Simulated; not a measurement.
# TaC (quartet): one geometry, many settings

Aim: run TaC (quartet) at one geometry under a spread of methods and options, and see what each costs and gives.

Computed with an electronic-structure code, Gaussian basis. Level: the settings change from run to run.

23 further runs of the same task are left out: 11 for a known fault of the program, 5 that didn't finish, 7 set aside as unsound or not needed. Runs told in other sessions of the task aren't counted.

### 1 What is computed

The geometry is a PBE0/def2-TZVP stationary point (not a proven minimum). No spin-orbit coupling is included. Elements past krypton take def2 core potentials.

2 atoms, charge 0, spin multiplicity 4.

Atoms are counted from 1 here; the program's logs count them from 0.

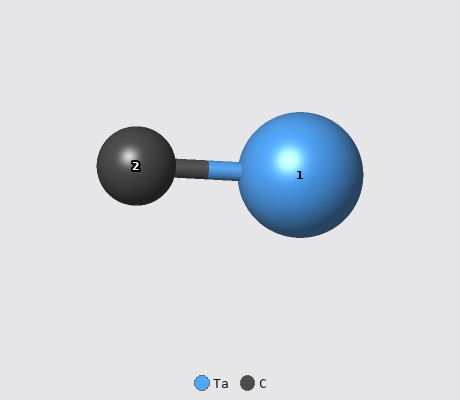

The structure; tantalum blue, carbon dark grey; atoms are numbered from 1 in the order of the file.

### 2 HF (UHF)/def2-SVP

Input file in.yaml:

```yaml
crystal:
  periodic: [false, false, false]
  atoms:
    - {symbol: Ta, position_ang: [0.000000, 0.000000, 0.000000]}
    - {symbol: C, position_ang: [0.000000, 0.000000, 1.764200]}
basis:
  gaussian: {orbitals: def2-SVP}
magnetization: {spin_polarized: true, initial_magnetization: 3}
hamiltonian: {xc: hf, pseudopotentials: {relativity: none}}
output: {orbitals: {seedname: orbitals}}
```

On the command line:

```console
$ dft run in.yaml --threads 1 --pin off --events-out ev --progress --plain --max-ram 2393MiB
```

The program printed:

```text
Functional definition: HF
  name "HF"
  cite "Fock, Z. Phys. 61, 126 (1930) doi:10.1007/BF01340294"
  parent pbe
  exchange = exact_x
  correlation = 0
461 factors; integrals over basis functions are off by at most 1.1e-3 eV
mean field evaluation 1: about -2552.6500 eV, gradient 2.9e1 eV
mean field evaluation 2: about -2552.6587 eV, gradient 2.9e1 eV
mean field evaluation 4: about -2557.2793 eV, gradient 2.5e0 eV
mean field evaluation 8: about -2557.3725 eV, gradient 3.5e-1 eV
mean field evaluation 16: about -2557.5911 eV, gradient 7.7e-4 eV
mean field evaluation 32: about -2512.4157 eV, gradient 6.6e2 eV
mean field evaluation 64: about -2554.7355 eV, gradient 1.8e-5 eV
mean field evaluation 96: about -2555.9494 eV, gradient 8.1e-1 eV
mean field evaluation 128: about -2555.9592 eV, gradient 6.4e-1 eV
mean field evaluation 160: about -2556.7573 eV, gradient 4.0e-2 eV
mean field evaluation 192: about -2555.1686 eV, gradient 3.2e-1 eV
mean field evaluation 224: about -2556.5607 eV, gradient 3.6e-1 eV
mean field evaluation 256: about -2556.8240 eV, gradient 2.9e0 eV
mean field evaluation 288: about -2557.1810 eV, gradient 2.0e0 eV
mean field evaluation 320: about -2556.8971 eV, gradient 4.8e-1 eV
mean field evaluation 352: about -2556.9890 eV, gradient 2.2e-1 eV
mean field evaluation 384: about -2555.7828 eV, gradient 9.8e-1 eV
mean field evaluation 416: about -2555.0825 eV, gradient 2.4e0 eV
mean field evaluation 448: about -2557.3726 eV, gradient 3.6e-1 eV
mean field evaluation 480: about -2551.3019 eV, gradient 9.3e0 eV
mean field evaluation 512: about -2556.2643 eV, gradient 6.3e-1 eV
mean field -2557.59113641 eV, -93.9897406654 hartree, gradient 2.5e-5 eV, S^2 4.263728; 20 other end points of the search recorded, 0 dependent functions left out
reference -2557.59113641 eV, -93.9897406654 hartree; 11, 8 occupied and 35, 38 virtual orbitals, 461 factors
Total energy: -2557.59113641 eV, -93.9897406654 hartree
```

Wall time 3.5 s (1 thread of Arm Neoverse V1, shared host).

From the report: ⟨S²⟩ of the determinant 4.264 (pure quartet: 3.75). The determinant of HF (⟨S²⟩ 4.26) is far from a pure spin state, so its energy mixes those of several spin states; that is harmless only where they are near-degenerate.

### 3 CCSDT on ROHF/def2-SVP

Input file in.yaml:

```yaml
crystal:
  periodic: [false, false, false]
  atoms:
    - {symbol: Ta, position_ang: [0.000000, 0.000000, 0.000000]}
    - {symbol: C, position_ang: [0.000000, 0.000000, 1.764200]}
basis:
  gaussian: {orbitals: def2-SVP, fitting: {mean_field: def2-universal-jkfit}}
magnetization: {spin_polarized: false, initial_magnetization: 3}
correlation: {method: ccsdt, electrons: outside_noble_gas, diis_vectors: 2}
```

The command is unchanged.

The program printed:

```text
Functional definition: HF
  name "HF"
  cite "Fock, Z. Phys. 61, 126 (1930) doi:10.1007/BF01340294"
  parent pbe
  exchange = exact_x
  correlation = 0
302 factors; integrals over basis functions are off by at most 8.8e-2 eV
mean field evaluation 1: about -2552.4755 eV, gradient 3.8e1 eV
mean field evaluation 2: about -2542.9515 eV, gradient 6.5e1 eV
mean field evaluation 4: about -2557.1265 eV, gradient 1.5e0 eV
mean field evaluation 8: about -2557.1710 eV, gradient 7.3e-2 eV
mean field evaluation 16: about -2551.6618 eV, gradient 6.9e0 eV
mean field evaluation 32: about -2557.1264 eV, gradient 1.5e0 eV
mean field evaluation 64: about -2557.1618 eV, gradient 4.7e-1 eV
mean field evaluation 96: about -2556.6862 eV, gradient 1.4e-5 eV
mean field evaluation 128: about -2554.4563 eV, gradient 5.2e0 eV
mean field evaluation 160: about -2556.6347 eV, gradient 1.7e0 eV
mean field evaluation 192: about -2555.0423 eV, gradient 4.9e-2 eV
mean field evaluation 224: about -2557.1191 eV, gradient 2.6e0 eV
mean field evaluation 256: about -2554.6033 eV, gradient 5.0e0 eV
mean field evaluation 288: about -2554.6631 eV, gradient 1.5e1 eV
mean field evaluation 320: about -2555.0303 eV, gradient 5.5e-1 eV
mean field evaluation 352: about -2554.5742 eV, gradient 2.4e-3 eV
mean field evaluation 384: about -2554.5919 eV, gradient 5.0e-1 eV
mean field evaluation 416: about -2554.4905 eV, gradient 2.2e-2 eV
mean field evaluation 448: about -2553.5332 eV, gradient 1.8e0 eV
mean field evaluation 480: about -2556.3706 eV, gradient 1.3e0 eV
mean field evaluation 512: about -2556.4658 eV, gradient 9.2e-2 eV
mean field evaluation 544: about -2555.1615 eV, gradient 1.1e0 eV
mean field evaluation 576: about -2555.0388 eV, gradient 3.3e-4 eV
mean field evaluation 608: about -2554.6768 eV, gradient 1.1e0 eV
mean field evaluation 640: about -2554.5120 eV, gradient 1.2e0 eV
mean field evaluation 672: about -2554.0770 eV, gradient 1.9e-1 eV
mean field evaluation 704: about -2557.1710 eV, gradient 7.3e-2 eV
mean field evaluation 736: about -2553.8856 eV, gradient 2.9e0 eV
mean field evaluation 768: about -2555.0388 eV, gradient 6.7e-4 eV
mean field -2557.17106723 eV, -93.9743034078 hartree, gradient 2.1e-6 eV, S^2 3.750000; 26 other end points of the search recorded, 0 dependent functions left out
mean field evaluation 800: about -2557.3799 eV, gradient 3.3e-1 eV
mean field evaluation 832: about -2554.7134 eV, gradient 5.8e-1 eV
mean field evaluation 864: about -2555.9108 eV, gradient 6.4e-1 eV
mean field evaluation 896: about -2556.8089 eV, gradient 7.5e-1 eV
mean field evaluation 928: about -2555.1739 eV, gradient 3.2e-1 eV
mean field evaluation 960: about -2557.3097 eV, gradient 3.3e-1 eV
mean field evaluation 992: about -2557.3376 eV, gradient 2.6e-1 eV
mean field evaluation 1024: about -2555.4068 eV, gradient 2.9e0 eV
mean field evaluation 1056: about -2556.1815 eV, gradient 1.2e0 eV
mean field evaluation 1088: about -2556.2181 eV, gradient 1.9e-1 eV
determinant -2557.17106723 eV, -93.9743034078 hartree, with singles and doubles -2563.43879972 eV, -94.2046383284 hartree
determinant -2556.68624253 eV, -93.9564864288 hartree, with singles and doubles -2562.81364507 eV, -94.1816643190 hartree
determinant -2556.66766957 eV, -93.9558038850 hartree, with singles and doubles -2562.79973120 eV, -94.1811529935 hartree
determinant -2556.46619853 eV, -93.9483999609 hartree, with singles and doubles -2562.20389534 eV, -94.1592564297 hartree
determinant -2556.46114316 eV, -93.9482141795 hartree, with singles and doubles -2562.19700514 eV, -94.1590032192 hartree
determinant -2555.98403686 eV, -93.9306808463 hartree, with singles and doubles -2561.60656008 eV, -94.1373047637 hartree
determinant -2555.42585235 eV, -93.9101679439 hartree, with singles and doubles -2561.46972220 eV, -94.1322760645 hartree
determinant -2555.23311508 eV, -93.9030849801 hartree, with singles and doubles -2561.58068282 eV, -94.1363537918 hartree
determinant -2555.03877685 eV, -93.8959431816 hartree, with singles and doubles -2560.51790786 eV, -94.0972975326 hartree
determinant -2554.90684571 eV, -93.8910948018 hartree, with singles and doubles -2560.83633957 eV, -94.1089996821 hartree
determinant -2554.87117306 eV, -93.8897838562 hartree, with singles and doubles -2560.70624708 eV, -94.1042188712 hartree
determinant -2554.81505775 eV, -93.8877216564 hartree, with singles and doubles -2560.83025514 eV, -94.1087760834 hartree
determinant -2554.59812765 eV, -93.8797496222 hartree, with singles and doubles -2560.00751796 eV, -94.0785410496 hartree
determinant -2554.57424105 eV, -93.8788718061 hartree, with singles and doubles -2560.51283515 eV, -94.0971111138 hartree
determinant -2554.49055408 eV, -93.8757963665 hartree, with singles and doubles -2560.05257460 eV, -94.0801968506 hartree
determinant -2554.47799223 eV, -93.8753347271 hartree, with singles and doubles -2560.53895279 eV, -94.0980709192 hartree
determinant -2554.47309067 eV, -93.8751545982 hartree, with singles and doubles -2560.54333925 eV, -94.0982321190 hartree
determinant -2554.10406511 eV, -93.8615931589 hartree, with singles and doubles -2559.92600622 eV, -94.0755455484 hartree
determinant -2554.07560839 eV, -93.8605473937 hartree, with singles and doubles -2559.95492592 eV, -94.0766083278 hartree
unrestricted determinant -2557.59066009 eV, -93.9897231611 hartree, S^2 4.2638
5 core orbitals not correlated: weight in the atoms' cores, before any rotation towards them, 0.991 or more for the frozen orbitals, at most 0.006 for the correlated occupied ones
reference -2557.17106723 eV, -93.9743034078 hartree; 6, 3 occupied and 35, 38 virtual orbitals, 302 factors
second order -6.34247291 eV of doubles, -0.08606369 eV of singles
cycle   1  -5.73186305 eV  change    7.0e-1 eV  update   1.7e-1
cycle   2  -6.34918113 eV  change   -6.2e-1 eV  update   1.2e-1
cycle   3  -6.61382250 eV  change   -2.6e-1 eV  update   3.7e-2
cycle   4  -6.59161183 eV  change    2.2e-2 eV  update   2.0e-2
cycle   5  -6.69718290 eV  change   -1.1e-1 eV  update   1.4e-2
cycle   6  -6.68526660 eV  change    1.2e-2 eV  update   6.9e-3
cycle   7  -6.68820967 eV  change   -2.9e-3 eV  update   5.1e-3
cycle   8  -6.69195393 eV  change   -3.7e-3 eV  update   4.0e-3
cycle   9  -6.68920723 eV  change    2.7e-3 eV  update   2.4e-3
cycle  10  -6.69438242 eV  change   -5.2e-3 eV  update   1.6e-3
cycle  11  -6.69338701 eV  change    1.0e-3 eV  update   1.2e-3
cycle  12  -6.69356537 eV  change   -1.8e-4 eV  update   7.5e-4
cycle  13  -6.69367715 eV  change   -1.1e-4 eV  update   5.1e-4
cycle  14  -6.69315684 eV  change    5.2e-4 eV  update   3.8e-4
cycle  15  -6.69326719 eV  change   -1.1e-4 eV  update   2.5e-4
cycle  16  -6.69297015 eV  change    3.0e-4 eV  update   1.9e-4
cycle  17  -6.69293338 eV  change    3.7e-5 eV  update   1.4e-4
cycle  18  -6.69286552 eV  change    6.8e-5 eV  update   1.0e-4
cycle  19  -6.69278301 eV  change    8.3e-5 eV  update   7.9e-5
cycle  20  -6.69280671 eV  change   -2.4e-5 eV  update   5.6e-5
cycle  21  -6.69273744 eV  change    6.9e-5 eV  update   4.2e-5
cycle  22  -6.69275983 eV  change   -2.2e-5 eV  update   3.2e-5
cycle  23  -6.69274391 eV  change    1.6e-5 eV  update   2.5e-5
cycle  24  -6.69272690 eV  change    1.7e-5 eV  update   1.8e-5
cycle  25  -6.69274242 eV  change   -1.6e-5 eV  update   1.3e-5
cycle  26  -6.69272313 eV  change    1.9e-5 eV  update   1.0e-5
cycle  27  -6.69272694 eV  change   -3.8e-6 eV  update   7.9e-6
cycle  28  -6.69272706 eV  change   -1.1e-7 eV  update   5.9e-6
cycle  29  -6.69271972 eV  change    7.3e-6 eV  update   4.3e-6
cycle  30  -6.69272420 eV  change   -4.5e-6 eV  update   3.4e-6
cycle  31  -6.69272051 eV  change    3.7e-6 eV  update   2.6e-6
cycle  32  -6.69271966 eV  change    8.5e-7 eV  update   2.0e-6
cycle  33  -6.69272089 eV  change   -1.2e-6 eV  update   1.5e-6
cycle  34  -6.69271858 eV  change    2.3e-6 eV  update   1.1e-6
cycle  35  -6.69271932 eV  change   -7.4e-7 eV  update   8.9e-7
Total energy: -2563.86378654 eV, -94.2202563062 hartree
```

It took 26 s on 1 thread of Arm Neoverse V1, shared host.

From the report: correlation -6.6927 eV; T1 0.036; largest double amplitude 0.10.

[end of part 1 of 2]
